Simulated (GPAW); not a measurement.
# The Cu K edge of YCu with and without a core hole

YCu, cubic, space group Pm3̄m (No. 221), with a = 3.458 Å. Nearest to the absorbing atom are eight Y at 2.99 Å and six Cu at 3.46 Å. GPAW gave the spectrum, with LDA and dipole transitions into the empty bands. The lines are broadened by a Gaussian of 1.55 eV full width that widens to 3.5 eV at 25 eV.

Both curves are for the same site and scaled to the same mean over the first 20 eV, so a change of the whole doesn't show. Each counts energy from its own Fermi level.

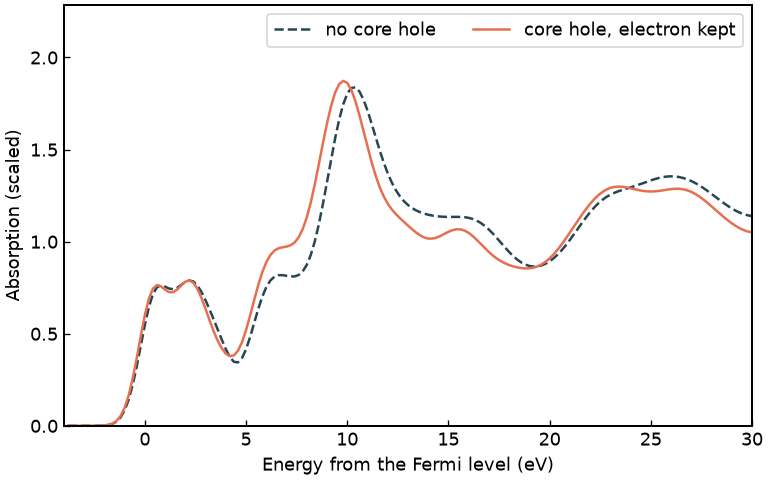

Point by point the curves differ by up to 18 % of the greatest height. A strong maximum moves from 10.3 to 9.8 eV. Only 6.9 Å part a hole from its images, so a larger cell could change the shape somewhat. Whether YCu takes this structure at room conditions isn't tested here.

Unless a measurement is named, the values are calculated.

Measured cost of the runs behind these results (GPAW, LDA, YCu, cutoff 430 eV), all on 4 MPI ranks of Arm Neoverse V2, shared host:

| run | atoms | k-mesh | spectrum's k-mesh | empty bands | core hole | wall time |
| --- | --- | --- | --- | --- | --- | --- |
| SCF | 2 | 7×7×7 | – | – | – | 5.3 s |
| core-level spectrum | 2 | 10×10×10 | 7×7×7 | 33 | – | 14 s |
| core-level spectrum | 16 | 3×3×3 | 4×4×4 | 239 | XCH | 6.3 min |
